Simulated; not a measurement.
Geometry relaxation of CuNi$_{9}$Si$_{5}$ (part 1 of 3)

- system: CuNi$_{9}$Si$_{5}$ (slab, 15 atoms in the cell)
- method: DFT PBEsol, scalar-relativistic, plane waves, PAW, no spin polarisation

The structure derives from an entry of the Crystallography Open Database. The input holds or restrains some coordinates. Forces given for the steps count only the free coordinates. It belongs to a series of runs on one base structure; here: Cu put at a top Ni site.

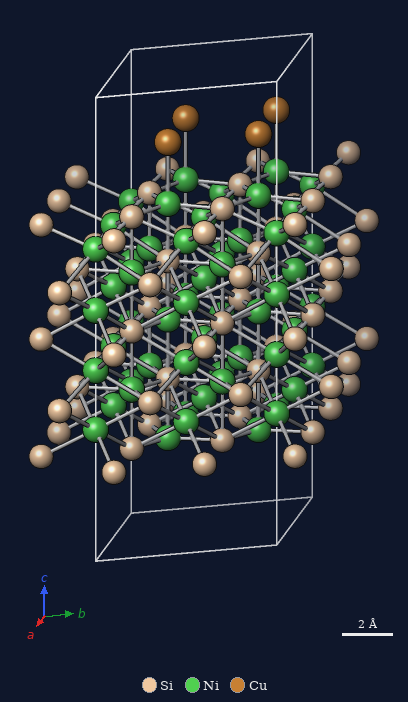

Figure 1. The starting structure (ball-and-stick view of the 2 × 2 repeat of the cell, with the vacuum cut short, seen slightly off an axis; bonded neighbours outside the cell are drawn too). An atom can appear more than once, as a periodic image.

Input:
```yaml
crystal:
  lattice:
    - [3.8684636528, 0.0, 0.0]
    - [-1.9342318264, 3.350187797, 0.0]
    - [0.0, 0.0, 28.8339705167]
  atoms:
    - { symbol: Si, position: [0.6666666667, 0.3333333333, 0.2947911733] }
    - { symbol: Ni, position: [0.3333333333, 0.6666666667, 0.2947911733] }
    - { symbol: Ni, position: [0.0, 0.0, 0.3374230514] }
    - { symbol: Si, position: [0.3333333333, 0.6666666667, 0.3800549295] }
    - { symbol: Ni, position: [0.6666666667, 0.3333333333, 0.3800549295] }
    - { symbol: Ni, position: [0.0, 0.0, 0.4226868074] }
    - { symbol: Si, position: [0.6666666667, 0.3333333333, 0.4643666151] }
    - { symbol: Ni, position: [0.3333333333, 0.6666666667, 0.4659437148] }
    - { symbol: Ni, position: [0.0, 0.0, 0.509602364] }
    - { symbol: Si, position: [0.3333333333, 0.6666666667, 0.5506112801] }
    - { symbol: Ni, position: [0.6666666667, 0.3333333333, 0.5493205845] }
    - { symbol: Ni, position: [0.0, 0.0, 0.5980534131] }
    - { symbol: Si, position: [0.6666666667, 0.3333333333, 0.6295551766] }
    - { symbol: Ni, position: [0.3333333333, 0.6666666667, 0.6333088757] }
    - { symbol: Cu, position: [0.3333333333, 0.6666666667, 0.7220930409] }
basis:
  ecutwfc: 420
kpoints:
  mp_grid: { grid: [9, 9, 1] }
hamiltonian:
  xc: pbesol
scf:
  occupations: { method: gaussian, width: 0.1 }
output:
  forces: true
  eigenvalues: true
  write_density: true
  write_potential: true
  elf: true
  volumetric_format: npy
relax:
  adjacent_minimum: "off"
  f_tol: 0.03
  max_steps: 70
  constraints: [{ sites: [0, 1, 2, 3, 4, 5] }]
efield:
  axis: 3
  dipole_correction: true
  ramp_width: 0.04
```

Machine: 4 threads of Intel Xeon (Granite Rapids), 32 GiB of memory available, shared host.

Command:
```bash
dft run input.yaml --threads 4 --pin off --max-ram 10240MiB --backend cpu --events-out ev --progress --plain --runs-dir out
```

The program's output:
```
Engine: dft, x86_64-unknown-linux-gnu
Pseudopotentials: kind: paw
Pseudopotential: Si, paw, valence charge 4, recommended cutoff 420 eV (normal), Si.paw
Pseudopotential: Ni, paw, valence charge 18, recommended cutoff 420 eV (normal), Ni.paw
Pseudopotential: Cu, paw, valence charge 19, recommended cutoff 420 eV (normal), Cu.paw
Functional definition: PBEsol
  exchange = pbesol_x
  correlation = pbesol_c
Crystal: 15 atoms, lattice volume = 373.691 Å³
Basis set: ecut = 420 eV, 7357 PW (Γ), exchange–correlation on 54×54×400 points (8 copies of the dense FFT grid, shifted against one another)
Bands: 121, of which v1, the nominal top of the filled ones, is band 101 counted from 1 (100 counted from 0)
Symmetry: 6 space group operations
Space group: P3m1 (ITA 156), of the structure as read, at distance tolerance 7.2e-5 Å
k-points: 12 of 81 (time reversal used)
Non-local potential: Si, projectors of the file, l = 0: 2, l = 1: 2, l = 2: 2
Non-local potential: Ni, projectors of the file, l = 0: 3, l = 1: 2, l = 2: 3, l = 3: 1
Non-local potential: Cu, projectors of the file, l = 0: 3, l = 1: 2, l = 2: 3, l = 3: 1
PAW form: soft (Blöchl's): semilocal exchange-correlation on the pseudo side does not see the compensation charge
PAW frozen core: Si, regenerated for the run's functional, and the local potential with it (the file was generated under x = pbe(κ = 0.804, μ = 0.2195149727645171), c = pbe(β = 0.06672455060314922))
PAW frozen core: Ni, regenerated for the run's functional, and the local potential with it (the file was generated under x = pbe(κ = 0.804, μ = 0.2195149727645171), c = pbe(β = 0.06672455060314922))
PAW frozen core: Cu, regenerated for the run's functional, and the local potential with it (the file was generated under x = pbe(κ = 0.804, μ = 0.2195149727645171), c = pbe(β = 0.06672455060314922))
PAW one-centre angular grid: Si, 110 points (default); XC on 64 Gauss nodes
PAW one-centre angular grid: Ni, 590 points (default); XC on 64 Gauss nodes
PAW one-centre angular grid: Cu, 590 points (default); XC on 64 Gauss nodes
Initial density: superposition of atomic densities (neutral atoms: chi_scale 0, normalization atom), corrected by the library's trained network
Initial wavefunctions: pseudopotential atomic-orbital guess
Functional: x = pbesol(κ = 0.804, μ = 0.12345679012345678), c = pbesol(β = 0.046)
SCF iter   1: F=—  HF=-61944.082253 eV  |F-HF|=—  |Δ(HF+E_count)|=         —  Δρ=1.67e-2  dr2=3.77e0  ethr=1.77e-3  p=0.074 e·Å  D=3.59e-2 V/Å  ΔV_dip=-1.03 eV  dr2_dipole=2.91e0  V_vac-E_F(+/−)=3.87/4.90 eV  ⟨swp⟩=9.4  Hψ=7396  notcnv=0  defer=38
efield: sawtooth ramp at fractional position 0.9884 (placed from the atoms, in the widest stretch of the axis that holds none; the zero of the levels goes with the place), width 0.0400; the density the first Hamiltonian is built on has a dipole p = 0.074 e·Å; the dipole correction subtracts the counter field D = 3.59e-2 V/Å, which shifts the + side's vacuum level by -1.03 eV against the − side's; the planar-averaged density in the ramp window peaks in size at 2.8e-5 e/Å³
preconditioner: auto → LDOS  [metal: Δε(μ)=0.051 eV  Ē_g=6.654 eV  σ=0.100 eV  W_gap=0.27  n_scr=112 (ndim 8)  ℏωp=21.1 eV  f_vac=0.491  D(μ)=7.72/eV (n_scr^D=46)  β→1.0]
SCF iter   2: F=—  HF=-61944.207087 eV  |F-HF|=—  |Δ(HF+E_count)|=   1.25e-1  Δρ=2.70e-2  dr2=1.70e0  ethr=1.77e-3  p=0.025 e·Å  D=1.20e-2 V/Å  ΔV_dip=-0.35 eV  dr2_dipole=4.95e-2  V_vac-E_F(+/−)=4.42/4.77 eV  ⟨swp⟩=2.2  Hψ=2307  notcnv=0  defer=157
SCF iter   3: F=—  HF=-61943.971620 eV  |F-HF|=—  |Δ(HF+E_count)|=   2.35e-1  Δρ=1.02e-2  dr2=2.45e-1  ethr=8.45e-4  p=0.030 e·Å  D=1.45e-2 V/Å  ΔV_dip=-0.42 eV  dr2_dipole=1.40e-3  V_vac-E_F(+/−)=4.35/4.77 eV  ⟨swp⟩=2.1  Hψ=1914  notcnv=0  defer=157
SCF iter   4: F=—  HF=-61943.946528 eV  |F-HF|=—  |Δ(HF+E_count)|=   2.51e-2  Δρ=3.64e-3  dr2=4.46e-2  ethr=1.22e-4  p=0.027 e·Å  D=1.30e-2 V/Å  ΔV_dip=-0.37 eV  dr2_dipole=8.54e-3  V_vac-E_F(+/−)=4.37/4.75 eV  ⟨swp⟩=2.2  Hψ=2428  notcnv=0  defer=159
SCF iter   5: F=—  HF=-61943.942836 eV  |F-HF|=—  |Δ(HF+E_count)|=   3.69e-3  Δρ=9.96e-4  dr2=4.81e-3  ethr=2.22e-5  p=0.026 e·Å  D=1.27e-2 V/Å  ΔV_dip=-0.36 eV  dr2_dipole=3.01e-4  V_vac-E_F(+/−)=4.38/4.74 eV  ⟨swp⟩=2.0  Hψ=2362  notcnv=0  defer=159
SCF iter   6: F=—  HF=-61943.943213 eV  |F-HF|=—  |Δ(HF+E_count)|=   3.77e-4  Δρ=4.97e-4  dr2=1.06e-3  ethr=2.40e-6  p=0.024 e·Å  D=1.17e-2 V/Å  ΔV_dip=-0.34 eV  dr2_dipole=1.72e-4  V_vac-E_F(+/−)=4.40/4.74 eV  ⟨swp⟩=2.1  Hψ=1672  notcnv=0  defer=159
SCF iter   7: F=—  HF=-61943.943400 eV  |F-HF|=—  |Δ(HF+E_count)|=   1.87e-4  Δρ=1.83e-4  dr2=1.18e-4  ethr=5.28e-7  p=0.023 e·Å  D=1.10e-2 V/Å  ΔV_dip=-0.32 eV  dr2_dipole=5.64e-6  V_vac-E_F(+/−)=4.41/4.73 eV  ⟨swp⟩=2.0  Hψ=1833  notcnv=0  defer=159
SCF iter   8: F=—  HF=-61943.943462 eV  |F-HF|=—  |Δ(HF+E_count)|=   6.17e-5  Δρ=1.63e-4  dr2=8.95e-5  ethr=5.89e-8  p=0.022 e·Å  D=1.07e-2 V/Å  ΔV_dip=-0.31 eV  dr2_dipole=2.27e-6  V_vac-E_F(+/−)=4.42/4.73 eV  ⟨swp⟩=2.1  Hψ=1965  notcnv=0  defer=159
SCF iter   9: F=-61943.943470 eV  HF=-61943.943470 eV  |F-HF|=2.85e-7  |Δ(HF+E_count)|=   8.66e-6  Δρ=4.83e-5  dr2=1.02e-5  ethr=1.12e-8  p=0.022 e·Å  D=1.06e-2 V/Å  ΔV_dip=-0.31 eV  dr2_dipole=2.94e-7  V_vac-E_F(+/−)=4.42/4.73 eV  ⟨swp⟩=23.5  Hψ=17129  notcnv=0
SCF 1 converged in 9 iterations: F = -61943.943470 eV  dr2 = 1.02e-5
  greatest PAW one-centre occupation: 1.001 electrons in one spin orbital (limit 2), on the Ni atom at site 1 (counted from 0), in its partial waves of l = 1
relax step   1: F+E_penalty+E_count = -61943.94347013 eV  Δ(F+E_penalty+E_count) = +0.000e0 eV  max|allowed force component| = 1.164e0 eV/Å  Δτ_max = 0.0000 Å  (9 SCF iters, dr2 threshold 2.25e-5 eV, accepted)
Initial density: handed on by an earlier stage of this run
Initial wavefunctions: those handed on with the density
iter 1 solved again at ethr=2.59e-4 eV; its pass at ethr=3.10e-3 eV (dr2=5.21e-1 eV) is discarded
SCF iter   1: F=—  HF=-61944.233945 eV  |F-HF|=—  |Δ(HF+E_count)|=         —  Δρ=7.45e-3  dr2=4.25e-1  ethr=2.59e-4  p=0.022 e·Å  D=1.06e-2 V/Å  ΔV_dip=-0.31 eV  dr2_dipole=1.53e-1  V_vac-E_F(+/−)=4.40/4.71 eV  ⟨swp⟩=1.8  Hψ=4608  notcnv=0  defer=155
efield: sawtooth ramp at fractional position 0.9884 (handed on by an earlier solve), width 0.0400; the density the first Hamiltonian is built on has a dipole p = 0.022 e·Å; the dipole correction subtracts the counter field D = 1.06e-2 V/Å, which shifts the + side's vacuum level by -0.31 eV against the − side's; the planar-averaged density in the ramp window peaks in size at 4.3e-6 e/Å³
preconditioner: auto → LDOS  [metal: Δε(μ)=0.054 eV  Ē_g=6.723 eV  σ=0.100 eV  W_gap=0.29  n_scr=112 (ndim 8)  ℏωp=21.1 eV  f_vac=0.494  D(μ)=9.80/eV (n_scr^D=84)  β→1.0]
SCF iter   2: F=—  HF=-61944.228431 eV  |F-HF|=—  |Δ(HF+E_count)|=   5.51e-3  Δρ=6.74e-3  dr2=1.70e-1  ethr=2.12e-4  p=0.025 e·Å  D=1.22e-2 V/Å  ΔV_dip=-0.35 eV  dr2_dipole=5.50e-2  V_vac-E_F(+/−)=4.35/4.70 eV  ⟨swp⟩=2.0  Hψ=2469  notcnv=0  defer=155
SCF iter   3: F=—  HF=-61944.210856 eV  |F-HF|=—  |Δ(HF+E_count)|=   1.76e-2  Δρ=3.15e-3  dr2=1.25e-1  ethr=8.46e-5  p=0.029 e·Å  D=1.39e-2 V/Å  ΔV_dip=-0.40 eV  dr2_dipole=6.46e-2  V_vac-E_F(+/−)=4.30/4.70 eV  ⟨swp⟩=2.2  Hψ=2958  notcnv=0  defer=155
SCF iter   4: F=—  HF=-61944.207382 eV  |F-HF|=—  |Δ(HF+E_count)|=   3.47e-3  Δρ=6.47e-4  dr2=5.39e-3  ethr=6.23e-5  p=0.031 e·Å  D=1.52e-2 V/Å  ΔV_dip=-0.44 eV  dr2_dipole=3.39e-3  V_vac-E_F(+/−)=4.27/4.71 eV  ⟨swp⟩=2.0  Hψ=1359  notcnv=0  defer=155
SCF iter   5: F=—  HF=-61944.207940 eV  |F-HF|=—  |Δ(HF+E_count)|=   5.58e-4  Δρ=3.91e-4  dr2=1.03e-3  ethr=2.68e-6  p=0.032 e·Å  D=1.56e-2 V/Å  ΔV_dip=-0.45 eV  dr2_dipole=3.96e-4  V_vac-E_F(+/−)=4.26/4.71 eV  ⟨swp⟩=2.0  Hψ=1851  notcnv=0  defer=155
SCF iter   6: F=—  HF=-61944.208116 eV  |F-HF|=—  |Δ(HF+E_count)|=   1.76e-4  Δρ=1.38e-4  dr2=9.71e-5  ethr=5.13e-7  p=0.032 e·Å  D=1.56e-2 V/Å  ΔV_dip=-0.45 eV  dr2_dipole=2.84e-5  V_vac-E_F(+/−)=4.26/4.71 eV  ⟨swp⟩=2.0  Hψ=1912  notcnv=0  defer=155
SCF iter   7: F=-61944.208174 eV  HF=-61944.208181 eV  |F-HF|=7.19e-6  |Δ(HF+E_count)|=   6.54e-5  Δρ=6.64e-5  dr2=2.18e-5  ethr=4.21e-8  p=0.032 e·Å  D=1.56e-2 V/Å  ΔV_dip=-0.45 eV  dr2_dipole=2.58e-6  V_vac-E_F(+/−)=4.27/4.72 eV  ⟨swp⟩=23.2  Hψ=17501  notcnv=0
SCF 2 converged in 7 iterations: F = -61944.208174 eV  dr2 = 2.18e-5
[... from here on the iterations of each SCF are left out, up to the last one ...]
relax step   2: F+E_penalty+E_count = -61944.20817416 eV  Δ(F+E_penalty+E_count) = -2.647e-1 eV  max|allowed force component| = 1.137e0 eV/Å  Δτ_max = 0.1740 Å  (7 SCF iters, dr2 threshold 8.47e-5 eV, accepted)
efield: sawtooth ramp at fractional position 0.9884 (handed on by an earlier solve), width 0.0400; the density the first Hamiltonian is built on has a dipole p = 0.032 e·Å; the dipole correction subtracts the counter field D = 1.56e-2 V/Å, which shifts the + side's vacuum level by -0.45 eV against the − side's; the planar-averaged density in the ramp window peaks in size at 1.1e-5 e/Å³
preconditioner: auto → LDOS  [metal: Δε(μ)=0.008 eV  Ē_g=6.710 eV  σ=0.100 eV  W_gap=0.04  n_scr=112 (ndim 8)  ℏωp=21.1 eV  f_vac=0.499  D(μ)=10.25/eV (n_scr^D=86)  β→1.0]
SCF 3 converged in 8 iterations: F = -61944.504792 eV  dr2 = 1.88e-5
relax step   3: F+E_penalty+E_count = -61944.50479214 eV  Δ(F+E_penalty+E_count) = -2.966e-1 eV  max|allowed force component| = 8.378e-1 eV/Å  Δτ_max = 0.1930 Å  (8 SCF iters, dr2 threshold 8.09e-5 eV, accepted)
efield: sawtooth ramp at fractional position 0.9884 (handed on by an earlier solve), width 0.0400; the density the first Hamiltonian is built on has a dipole p = 0.051 e·Å; the dipole correction subtracts the counter field D = 2.47e-2 V/Å, which shifts the + side's vacuum level by -0.71 eV against the − side's; the planar-averaged density in the ramp window peaks in size at 7.1e-6 e/Å³
preconditioner: auto → LDOS  [metal: Δε(μ)=0.017 eV  Ē_g=6.706 eV  σ=0.100 eV  W_gap=0.10  n_scr=112 (ndim 8)  ℏωp=21.1 eV  f_vac=0.502  D(μ)=9.98/eV (n_scr^D=86)  β→1.0]
SCF 4 converged in 7 iterations: F = -61944.648546 eV  dr2 = 2.23e-5
  Residual-converged pass: ⟨swp⟩=1.0  Hψ=1500  notcnv=0  max |occ|·‖R‖ = 7.1e-9 eV (tolerance 1.0e-8 eV)  dr2=2.23e-5  dr2_onsite=4.05e-6  max |Δocc| = 1.5e-11
relax step   4: F+E_penalty+E_count = -61944.64854622 eV  Δ(F+E_penalty+E_count) = -1.438e-1 eV  max|allowed force component| = 3.252e-1 eV/Å  Δτ_max = 0.1950 Å  (7 SCF iters, dr2 threshold 1.00e-4 eV, accepted)
efield: sawtooth ramp at fractional position 0.9884 (handed on by an earlier solve), width 0.0400; the density the first Hamiltonian is built on has a dipole p = 0.057 e·Å; the dipole correction subtracts the counter field D = 2.76e-2 V/Å, which shifts the + side's vacuum level by -0.80 eV against the − side's; the planar-averaged density in the ramp window peaks in size at 8.5e-6 e/Å³
preconditioner: auto → LDOS  [metal: Δε(μ)=0.012 eV  Ē_g=6.729 eV  σ=0.100 eV  W_gap=0.07  n_scr=112 (ndim 8)  ℏωp=21.1 eV  f_vac=0.503  D(μ)=9.68/eV (n_scr^D=72)  β→1.0]
SCF 5 converged in 8 iterations: F = -61944.676576 eV  dr2 = 6.14e-6
relax step   5: F+E_penalty+E_count = -61944.67657554 eV  Δ(F+E_penalty+E_count) = -2.803e-2 eV  max|allowed force component| = 2.011e-1 eV/Å  Δτ_max = 0.0650 Å  (8 SCF iters, dr2 threshold 1.59e-5 eV, accepted)
efield: sawtooth ramp at fractional position 0.9884 (handed on by an earlier solve), width 0.0400; the density the first Hamiltonian is built on has a dipole p = 0.054 e·Å; the dipole correction subtracts the counter field D = 2.63e-2 V/Å, which shifts the + side's vacuum level by -0.76 eV against the − side's; the planar-averaged density in the ramp window peaks in size at 1.1e-5 e/Å³
preconditioner: auto → LDOS  [metal: Δε(μ)=0.011 eV  Ē_g=6.748 eV  σ=0.100 eV  W_gap=0.06  n_scr=112 (ndim 8)  ℏωp=21.1 eV  f_vac=0.506  D(μ)=9.46/eV (n_scr^D=72)  β→1.0]
SCF 6 converged in 10 iterations: F = -61944.696526 eV  dr2 = 6.62e-7
relax step   6: F+E_penalty+E_count = -61944.69652604 eV  Δ(F+E_penalty+E_count) = -1.995e-2 eV  max|allowed force component| = 2.856e-1 eV/Å  Δτ_max = 0.0929 Å  (10 SCF iters, dr2 threshold 6.09e-6 eV, accepted)
efield: sawtooth ramp at fractional position 0.9884 (handed on by an earlier solve), width 0.0400; the density the first Hamiltonian is built on has a dipole p = 0.051 e·Å; the dipole correction subtracts the counter field D = 2.49e-2 V/Å, which shifts the + side's vacuum level by -0.72 eV against the − side's; the planar-averaged density in the ramp window peaks in size at 6.8e-6 e/Å³
preconditioner: auto → LDOS  [metal: Δε(μ)=0.062 eV  Ē_g=6.759 eV  σ=0.100 eV  W_gap=0.32  n_scr=112 (ndim 8)  ℏωp=21.1 eV  f_vac=0.506  D(μ)=9.49/eV (n_scr^D=72)  β→1.0]
SCF 7 converged in 8 iterations: F = -61944.703561 eV  dr2 = 8.41e-6
relax step   7: F+E_penalty+E_count = -61944.70356106 eV  Δ(F+E_penalty+E_count) = -7.035e-3 eV  max|allowed force component| = 1.142e-1 eV/Å  Δτ_max = 0.0994 Å  (8 SCF iters, dr2 threshold 3.12e-5 eV, accepted)
efield: sawtooth ramp at fractional position 0.9884 (handed on by an earlier solve), width 0.0400; the density the first Hamiltonian is built on has a dipole p = 0.049 e·Å; the dipole correction subtracts the counter field D = 2.39e-2 V/Å, which shifts the + side's vacuum level by -0.69 eV against the − side's; the planar-averaged density in the ramp window peaks in size at 9.7e-6 e/Å³
preconditioner: auto → LDOS  [metal: Δε(μ)=0.017 eV  Ē_g=6.765 eV  σ=0.100 eV  W_gap=0.10  n_scr=112 (ndim 8)  ℏωp=21.1 eV  f_vac=0.506  D(μ)=9.33/eV (n_scr^D=72)  β→1.0]
SCF 8 converged in 7 iterations: F = -61944.707698 eV  dr2 = 1.53e-6
```

Time and hardware: the PBEsol relaxation behind this (15 atoms in its input) needed 2 min on 4 threads of Intel Xeon 6975P-C (Granite Rapids). The machine was shared, and the program was a development build.
